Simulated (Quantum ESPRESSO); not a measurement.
**Relaxation of cell and atoms, with input and output: As (part 1 of 2)**

The run: relaxation of cell and atoms of As (2 atoms in the cell). Method and program: Kohn-Sham DFT of a periodic cell, rev-vdW-DF2, PseudoDojo 0.4.1 SR PBE standard, no spin polarisation (Quantum ESPRESSO 7.5).

The structure derives from an entry of the Crystallography Open Database.

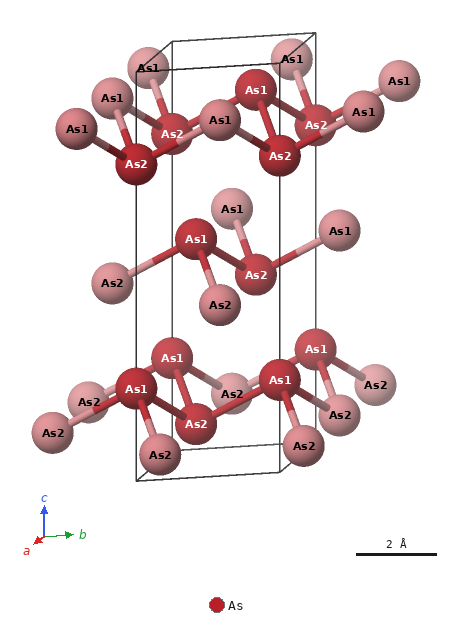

Figure 1. The structure (ball-and-stick view of the cell 3 times as large as that of the calculation, set on its symmetry axes, seen slightly off an axis; neighbours outside the cell are drawn fainter; atoms are numbered from 1 in the order of the input).

## Key numbers

| quantity | value |
| --- | --- |
| outcome | converged |
| space group (tolerance 0.01 Å) | R-3m (166) |
| electrons treated | 30 |
| free energy | −5765.6283 eV |
| Fermi energy | 10.439 eV |
| gap on the k-point mesh | none (metallic) |
| pressure | 0.04 GPa |
| final volume | 43.93 Å³ |
| largest force (length of the vector) at the end | 0.004 eV/Å |
| final cell | a = 4.136 Å, b = 4.136 Å, c = 4.136 Å, α = 54.76°, β = 54.76°, γ = 54.76° |
| hardware | 1 thread of Arm Neoverse V1, 24 GiB of memory available, shared host |
| wall time | 8 min |
| peak memory | 0.16 GiB |

## Notes

The record of the run, not the program, notes: potentials made for another functional. Points of doubt noted for this run: coarse mesh; potentials made for another functional.

## The input
```
&CONTROL
  calculation = 'vc-relax'
  prefix = 'pwscf'
  outdir = './tmp'
  pseudo_dir = './pseudo'
  tprnfor = .true.
  tstress = .true.
  disk_io = 'low'
  nstep = 40
  forc_conv_thr = 0.0004
  etot_conv_thr = 1d-05
/
&SYSTEM
  ibrav = 0
  nat = 2
  ntyp = 1
  ecutwfc = 84
  nbnd = 22
  input_dft = 'vdw-df2-b86r'
  occupations = 'smearing'
  smearing = 'fd'
  degauss = 0.00367493
/
&ELECTRONS
  conv_thr = 4d-10
  electron_maxstep = 120
  mixing_beta = 0.5
/
&IONS
  ion_dynamics = 'bfgs'
/
&CELL
  cell_dynamics = 'bfgs'
  press = 0
  press_conv_thr = 0.3
/
ATOMIC_SPECIES
As    74.9216 As.upf
CELL_PARAMETERS angstrom
   1.8807968987    1.0858785957    3.5140619945
  -1.8807968987    1.0858785957    3.5140619945
   0.0000000000   -2.1717571915    3.5140619945
ATOMIC_POSITIONS angstrom
As     0.0000000000    0.0000000000    2.3825340323
As     0.0000000000   -0.0000000001    8.1596519512
K_POINTS automatic
6 6 6 0 0 0
```

Launched with:
```bash
OMP_NUM_THREADS=1 pw.x -in pw.in > pw.out
```

## The program's output
```
This program is part of the open-source Quantum ESPRESSO suite
     for quantum simulation of materials; please cite
         "P. Giannozzi et al., J. Phys.:Condens. Matter 21 395502 (2009);
         "P. Giannozzi et al., J. Phys.:Condens. Matter 29 465901 (2017);
         "P. Giannozzi et al., J. Chem. Phys. 152 154105 (2020);
          URL
     in publications or presentations arising from this work. More details at

     IMPORTANT: XC functional enforced from input :
     Exchange-correlation= VDW-DF2-B86R
                           (   1   4  26   0   2   0   0)
     Any further DFT definition will be discarded
     Please, verify this is what you really want

     Message from routine setup:
     using ibrav=0 with symmetry is DISCOURAGED, use correct ibrav instead

     G-vector sticks info
     --------------------
     sticks:   dense  smooth     PW     G-vecs:    dense   smooth      PW
     Sum        1317    1317    401                30201    30201    4995

     Using Slab Decomposition

     bravais-lattice index     =            0
     lattice parameter (alat)  =       7.8065  a.u.
     unit-cell volume          =     290.5899 (a.u.)^3
     number of atoms/cell      =            2
     number of atomic types    =            1
     number of electrons       =        30.00
     number of Kohn-Sham states=           22
     kinetic-energy cutoff     =      84.0000  Ry
     charge density cutoff     =     336.0000  Ry
     scf convergence threshold =      4.0E-10
     mixing beta               =       0.5000
     number of iterations used =            8  plain     mixing
     energy convergence thresh.=      1.0E-05
     force convergence thresh. =      4.0E-04
     press convergence thresh. =      3.0E-01
     Exchange-correlation= VDW-DF2-B86R
                           (   1   4  26   0   2   0   0)
     nstep                     =           40

     celldm(1)=   7.806459  celldm(2)=   0.000000  celldm(3)=   0.000000
     celldm(4)=   0.000000  celldm(5)=   0.000000  celldm(6)=   0.000000

     crystal axes: (cart. coord. in units of alat)
               a(1) = (   0.455289   0.262861   0.850656 )
               a(2) = (  -0.455289   0.262861   0.850656 )
               a(3) = (   0.000000  -0.525722   0.850656 )

     reciprocal axes: (cart. coord. in units 2 pi/alat)
               b(1) = (  1.098205  0.634049  0.391854 )
               b(2) = ( -1.098205  0.634049  0.391854 )
               b(3) = (  0.000000 -1.268098  0.391854 )

     PseudoPot. # 1 for As read from file:
     As.upf
     Pseudo is Norm-conserving + core correction, Zval = 15.0
     Generated using ONCVPSP code by D. R. Hamann
     Using radial grid of 1358 points,  6 beta functions with:
                l(1) =   0
                l(2) =   0
                l(3) =   1
                l(4) =   1
                l(5) =   2
                l(6) =   2

     atomic species   valence    mass     pseudopotential
     As               15.00    74.92160     As( 1.00)

     12 Sym. Ops., with inversion, found

   Cartesian axes

     site n.     atom                  positions (alat units)
         1        As     tau(   1) = (   0.0000000   0.0000000   0.5767451  )
         2        As     tau(   2) = (   0.0000000  -0.0000000   1.9752244  )

     number of k points=    32  Fermi-Dirac smearing, width (Ry)=  0.0037
                       cart. coord. in units 2pi/alat
        k(    1) = (   0.0000000   0.0000000   0.0000000), wk =   0.0092593
        k(    2) = (   0.0000000  -0.2113496   0.0653090), wk =   0.0555556
        k(    3) = (   0.0000000  -0.4226992   0.1306181), wk =   0.0555556
        k(    4) = (   0.0000000   0.6340488  -0.1959271), wk =   0.0277778
        k(    5) = (  -0.1830341  -0.1056748   0.1306181), wk =   0.0555556
        k(    6) = (  -0.1830341  -0.3170244   0.1959271), wk =   0.1111111
        k(    7) = (  -0.1830341   0.7397236  -0.1306181), wk =   0.1111111
        k(    8) = (  -0.1830341   0.5283740  -0.0653090), wk =   0.1111111
        k(    9) = (  -0.1830341   0.3170244   0.0000000), wk =   0.0555556
        k(   10) = (  -0.3660682  -0.2113496   0.2612361), wk =   0.0555556
        k(   11) = (  -0.3660682   0.8453984  -0.0653090), wk =   0.1111111
        k(   12) = (  -0.3660682   0.6340488   0.0000000), wk =   0.0555556
        k(   13) = (   0.5491024   0.3170244  -0.3918542), wk =   0.0277778
        k(   14) = (  -0.0000000   0.0000000   0.1959271), wk =   0.0185185
        k(   15) = (  -0.0000000  -0.2113496   0.2612361), wk =   0.0555556
        k(   16) = (  -0.0000000   0.8453984  -0.0653090), wk =   0.0555556
        k(   17) = (  -0.0000000   0.6340488   0.0000000), wk =   0.0555556
        k(   18) = (  -0.0000000   0.4226992   0.0653090), wk =   0.0555556
        k(   19) = (  -0.1830341  -0.1056748   0.3265452), wk =   0.0555556
        k(   20) = (  -0.1830341   0.9510732   0.0000000), wk =   0.1111111
        k(   21) = (  -0.1830341   0.7397236   0.0653090), wk =   0.1111111
        k(   22) = (  -0.1830341   0.5283740   0.1306181), wk =   0.1111111
        k(   23) = (   0.7321365   0.4226992  -0.3265452), wk =   0.0555556
        k(   24) = (   0.7321365   0.2113496  -0.2612361), wk =   0.1111111
        k(   25) = (   0.7321365  -0.0000000  -0.1959271), wk =   0.0555556
        k(   26) = (   0.5491024   0.3170244  -0.1959271), wk =   0.0555556
        k(   27) = (  -0.0000000   0.0000000   0.3918542), wk =   0.0185185
        k(   28) = (  -0.0000000   1.0567480   0.0653090), wk =   0.0555556
        k(   29) = (  -0.0000000   0.8453984   0.1306181), wk =   0.0555556
        k(   30) = (   0.9151706   0.5283740  -0.2612361), wk =   0.0555556
        k(   31) = (   0.9151706   0.3170244  -0.1959271), wk =   0.0555556
        k(   32) = (   0.0000000   0.0000000  -0.5877813), wk =   0.0092593

     Dense  grid:    30201 G-vectors     FFT dimensions: (  45,  45,  45)

     Initial potential from superposition of free atoms

     starting charge      29.9995, renormalised to      30.0000

     %%%%%%%%%%%%%%%%%%%%%%%%%%%%%%%%%%%%%%%%%%%%%%%%%%%%%%%%%%%%%%%%%%%%%%%%
     %                                                                      %
     % You are using vdW-DF, which was implemented by the Thonhauser group. %
     % Please cite the following two papers that made this development      %
     % possible and the two reviews that describe the various versions:     %
     %                                                                      %
     %   T. Thonhauser et al., PRL 115, 136402 (2015).                      %
     %   T. Thonhauser et al., PRB 76, 125112 (2007).                       %
     %   K. Berland et al., Rep. Prog. Phys. 78, 066501 (2015).             %
     %   D.C. Langreth et al., J. Phys.: Condens. Matter 21, 084203 (2009). %
     %                                                                      %
     % If you are calculating stress with vdW-DF, please also cite:         %
     %                                                                      %
     %   R. Sabatini et al., J. Phys.: Condens. Matter 24, 424209 (2012).   %
     %                                                                      %
     %%%%%%%%%%%%%%%%%%%%%%%%%%%%%%%%%%%%%%%%%%%%%%%%%%%%%%%%%%%%%%%%%%%%%%%%

     %%%%%%%%%%%%%%%%%%%%%%%%%%%%%%%%%%%%%%%%%%%%%%%%%%%%%%%%%%%%%%%%%%%%%%%%
     %                                                                      %
     %  vdW-DF NEWS:                                                        %
     %                                                                      %
     %  * vdW-DF3 is now available. DOI: 10.1021/acs.jctc.0c00471           %
     %    use with input_dft = 'vdW-DF3-opt1' or 'vdW-DF3-opt2'             %
     %                                                                      %
     %  * Unscreened and range-separated hybrid vdW-DF-cx functionals       %
     %    DOI: 10.1063/1.4986522 and 10.1088/1361-648X/ac2ad2               %
     %    use with input_dft = 'vdW-DF-cx0'    and 'vdW-DF-ahcx'            %
     %  * Unscreened and range-separated hybrid vdW-DF2-b86r functionals    %
     %    DOI: 10.1063/1.4986522 and DOI: 10.1103/PhysRevX.12.041003        %
     %    use with input_dft = 'vdW-DF2-br0' and 'vdW-DF2-ahbr'             %
     %                                                                      %
     %%%%%%%%%%%%%%%%%%%%%%%%%%%%%%%%%%%%%%%%%%%%%%%%%%%%%%%%%%%%%%%%%%%%%%%%

     Starting wfcs are   18 randomized atomic wfcs +    4 random wfcs

     Self-consistent Calculation

     iteration #  1     ecut=    84.00 Ry     beta= 0.50
     Davidson diagonalization with overlap
     ethr =  1.00E-02,  avg # of iterations =  5.9

     Threshold (ethr) on eigenvalues was too large:
     Diagonalizing with lowered threshold

     Davidson diagonalization with overlap
     ethr =  5.34E-05,  avg # of iterations =  5.4

     total energy              =    -423.76499827 Ry
     estimated scf accuracy    <       0.01651119 Ry

     iteration #  2     ecut=    84.00 Ry     beta= 0.50
     Davidson diagonalization with overlap
     ethr =  5.50E-05,  avg # of iterations =  1.0

     total energy              =    -423.76481144 Ry
     estimated scf accuracy    <       0.00309606 Ry

     iteration #  3     ecut=    84.00 Ry     beta= 0.50
     Davidson diagonalization with overlap
     ethr =  1.03E-05,  avg # of iterations =  2.3

     total energy              =    -423.76510072 Ry
     estimated scf accuracy    <       0.00009463 Ry

     iteration #  4     ecut=    84.00 Ry     beta= 0.50
     Davidson diagonalization with overlap
     ethr =  3.15E-07,  avg # of iterations =  3.2

     total energy              =    -423.76510856 Ry
     estimated scf accuracy    <       0.00001953 Ry

     iteration #  5     ecut=    84.00 Ry     beta= 0.50
     Davidson diagonalization with overlap
     ethr =  6.51E-08,  avg # of iterations =  2.0

     total energy              =    -423.76511069 Ry
     estimated scf accuracy    <       0.00000150 Ry

     iteration #  6     ecut=    84.00 Ry     beta= 0.50
     Davidson diagonalization with overlap
     ethr =  5.02E-09,  avg # of iterations =  2.0

     total energy              =    -423.76511099 Ry
     estimated scf accuracy    <       0.00000009 Ry

     iteration #  7     ecut=    84.00 Ry     beta= 0.50
     Davidson diagonalization with overlap
     ethr =  3.08E-10,  avg # of iterations =  2.0

     total energy              =    -423.76511099 Ry
     estimated scf accuracy    <          4.7E-09 Ry

     iteration #  8     ecut=    84.00 Ry     beta= 0.50
     Davidson diagonalization with overlap
     ethr =  1.57E-11,  avg # of iterations =  3.0

     total energy              =    -423.76511099 Ry
     estimated scf accuracy    <          4.7E-09 Ry

     iteration #  9     ecut=    84.00 Ry     beta= 0.50
     Davidson diagonalization with overlap
     ethr =  1.56E-11,  avg # of iterations =  2.0

     End of self-consistent calculation

          k = 0.0000 0.0000 0.0000 (  3787 PWs)   bands (ev):

   -25.2060 -25.2060 -25.1625 -25.1625 -25.1195 -25.0875 -25.0875 -25.0681
   -25.0366 -25.0366  -4.2197   4.8812   8.3846   8.8303   8.8303  12.5093
    13.7469  13.7469  17.9140  17.9140  18.3637  19.8857

          k = 0.0000-0.2113 0.0653 (  3795 PWs)   bands (ev):

   -25.2036 -25.1980 -25.1592 -25.1560 -25.1183 -25.0915 -25.0874 -25.0744
   -25.0428 -25.0404  -3.8512   3.7433   8.2607   8.5827   8.9780  12.6296
    13.2938  13.4359  16.7257  17.5106  17.9973  21.6964

          k = 0.0000-0.4227 0.1306 (  3771 PWs)   bands (ev):

   -25.1979 -25.1787 -25.1498 -25.1400 -25.1159 -25.1024 -25.0949 -25.0848
   -25.0556 -25.0488  -2.7798   1.4697   8.0273   8.1854   9.7211  11.4363
    12.1297  12.6453  17.8056  18.9179  20.0368  23.2178

          k = 0.0000 0.6340-0.1959 (  3780 PWs)   bands (ev):

   -25.1947 -25.1672 -25.1365 -25.1257 -25.1153 -25.1147 -25.1140 -25.0829
   -25.0630 -25.0536  -1.5226  -0.2873   8.0204   8.0638  10.4483  10.5656
    11.2861  12.2743  19.9809  20.1816  22.4454  22.6410

          k =-0.1830-0.1057 0.1306 (  3806 PWs)   bands (ev):

   -25.2058 -25.1946 -25.1595 -25.1552 -25.1179 -25.0927 -25.0867 -25.0744
   -25.0473 -25.0372  -3.7761   3.6653   7.5241   8.1404   9.8128  12.1362
    13.1248  14.4292  16.7495  18.2636  18.8176  20.6189

          k =-0.1830-0.3170 0.1959 (  3780 PWs)   bands (ev):

   -25.2027 -25.1798 -25.1531 -25.1452 -25.1157 -25.1008 -25.0872 -25.0852
   -25.0572 -25.0423  -2.9925   2.2048   6.9304   7.4330   9.2277  12.7211
    13.6529  13.9746  16.0596  19.5835  20.6561  22.1451

          k =-0.1830 0.7397-0.1306 (  3776 PWs)   bands (ev):

   -25.1992 -25.1606 -25.1409 -25.1331 -25.1148 -25.1123 -25.1101 -25.0808
   -25.0655 -25.0499  -1.6361   0.2271   6.4203   7.4537   8.9127  12.5089
    12.7584  14.0851  18.0386  20.4108  21.4363  22.7555

          k =-0.1830 0.5284-0.0653 (  3774 PWs)   bands (ev):

   -25.2003 -25.1601 -25.1415 -25.1321 -25.1154 -25.1120 -25.1119 -25.0804
   -25.0651 -25.0487  -1.9295   0.5663   6.3233   8.2797   9.1045  11.7105
    12.0348  14.5067  17.7914  19.5283  21.6577  23.7997

          k =-0.1830 0.3170 0.0000 (  3791 PWs)   bands (ev):

   -25.2034 -25.1809 -25.1538 -25.1459 -25.1157 -25.1010 -25.0874 -25.0850
   -25.0541 -25.0424  -3.2083   2.4799   7.1363   8.8758   9.0931  11.7819
    12.3712  14.2159  16.2287  18.5183  20.4925  20.8806

          k =-0.3661-0.2113 0.2612 (  3776 PWs)   bands (ev):

   -25.2050 -25.1754 -25.1500 -25.1389 -25.1139 -25.1052 -25.0934 -25.0858
   -25.0621 -25.0386  -2.5598   2.0700   5.8729   7.1476   7.6392  12.7329
    15.1345  15.5901  17.1314  20.6632  20.9458  22.5124

          k =-0.3661 0.8454-0.0653 (  3780 PWs)   bands (ev):

   -25.2038 -25.1632 -25.1414 -25.1322 -25.1162 -25.1114 -25.1059 -25.0838
   -25.0663 -25.0428  -1.5995   0.9316   5.0770   6.8467   7.3630  13.7282
    14.9396  16.1935  16.7251  21.6183  22.6254  23.3526

          k =-0.3661 0.6340 0.0000 (  3762 PWs)   bands (ev):

   -25.2024 -25.1422 -25.1381 -25.1299 -25.1290 -25.1200 -25.1093 -25.0755
   -25.0719 -25.0484  -0.5826  -0.4305   4.9404   7.6539   7.6658  13.4135
    13.5489  16.6588  17.5346  18.9167  21.1567  23.6733

          k = 0.5491 0.3170-0.3919 (  3766 PWs)   bands (ev):

   -25.2045 -25.1704 -25.1384 -25.1243 -25.1178 -25.1138 -25.1050 -25.0882
   -25.0651 -25.0392  -1.4883   1.0548   4.9215   6.6952   6.7531  12.4303
    16.2346  17.7354  18.0219  21.7476  22.9985  23.0087

          k =-0.0000 0.0000 0.1959 (  3787 PWs)   bands (ev):

   -25.2033 -25.2033 -25.1614 -25.1614 -25.1184 -25.0880 -25.0880 -25.0690
   -25.0398 -25.0398  -3.9869   3.6083   8.8713   8.8713   9.2660  12.6073
    13.1274  13.1274  17.6041  18.3086  18.3086  21.2835

          k =-0.0000-0.2113 0.2612 (  3784 PWs)   bands (ev):

   -25.1982 -25.1969 -25.1572 -25.1548 -25.1175 -25.0912 -25.0885 -25.0751
   -25.0474 -25.0442  -3.4798   2.6493   6.9241   8.8963  10.8229  11.5195
    12.3638  14.4745  17.3677  18.2421  19.4373  20.9058

          k =-0.0000 0.8454-0.0653 (  3775 PWs)   bands (ev):

   -25.1950 -25.1792 -25.1482 -25.1396 -25.1166 -25.1016 -25.0939 -25.0853
   -25.0561 -25.0528  -2.3228   0.9764   6.1323   8.1486   9.9893  11.7122
    12.5461  14.3933  18.4948  19.9704  20.0885  21.4516

          k =-0.0000 0.6340 0.0000 (  3777 PWs)   bands (ev):

   -25.1973 -25.1680 -25.1371 -25.1254 -25.1151 -25.1146 -25.1127 -25.0839
   -25.0635 -25.0497  -1.5589   0.0580   6.7466   7.5995   8.7821  12.2420
    13.1769  13.2258  17.2024  21.8918  23.0268  23.1541

          k =-0.0000 0.4227 0.0653 (  3777 PWs)   bands (ev):

   -25.2029 -25.1766 -25.1509 -25.1397 -25.1149 -25.1041 -25.0947 -25.0847
   -25.0586 -25.0418  -2.8700   1.9918   7.6014   7.6238   8.3932  12.2774
    12.9313  14.1452  16.3877  19.6420  20.3767  23.0045

          k =-0.1830-0.1057 0.3265 (  3787 PWs)   bands (ev):

   -25.2029 -25.1899 -25.1578 -25.1533 -25.1164 -25.0938 -25.0868 -25.0753
   -25.0538 -25.0405  -3.2861   2.3206   7.0101   7.9540   9.6956  12.8447
    13.4973  14.0485  16.9964  19.8776  20.8099  21.8010

          k =-0.1830 0.9511 0.0000 (  3777 PWs)   bands (ev):

   -25.2005 -25.1786 -25.1515 -25.1442 -25.1155 -25.1008 -25.0866 -25.0858
   -25.0599 -25.0451  -2.4498   1.5125   5.7165   6.7983   9.6681  12.5692
    14.5785  15.1780  17.1153  20.6293  21.0209  22.6926

          k =-0.1830 0.7397 0.0653 (  3771 PWs)   bands (ev):

   -25.2002 -25.1626 -25.1405 -25.1337 -25.1155 -25.1123 -25.1063 -25.0823
   -25.0646 -25.0489  -1.2659   0.2064   5.7231   5.8467   9.6481  11.9196
    15.0930  15.3671  17.8518  18.6406  23.1908  23.6954

          k =-0.1830 0.5284 0.1306 (  3774 PWs)   bands (ev):

   -25.2026 -25.1615 -25.1417 -25.1317 -25.1158 -25.1116 -25.1101 -25.0818
   -25.0656 -25.0450  -1.9049   0.9071   5.8241   7.1196   8.5132  12.4625
    14.1469  14.6495  17.0462  20.8588  21.4553  23.0752

          k = 0.7321 0.4227-0.3265 (  3785 PWs)   bands (ev):

   -25.2023 -25.1760 -25.1487 -25.1384 -25.1144 -25.1048 -25.0917 -25.0868
   -25.0629 -25.0419  -2.0363   1.3869   4.8836   7.1222   7.8162  13.0965
    15.1967  16.8800  17.3192  21.8941  22.5607  22.8932
```
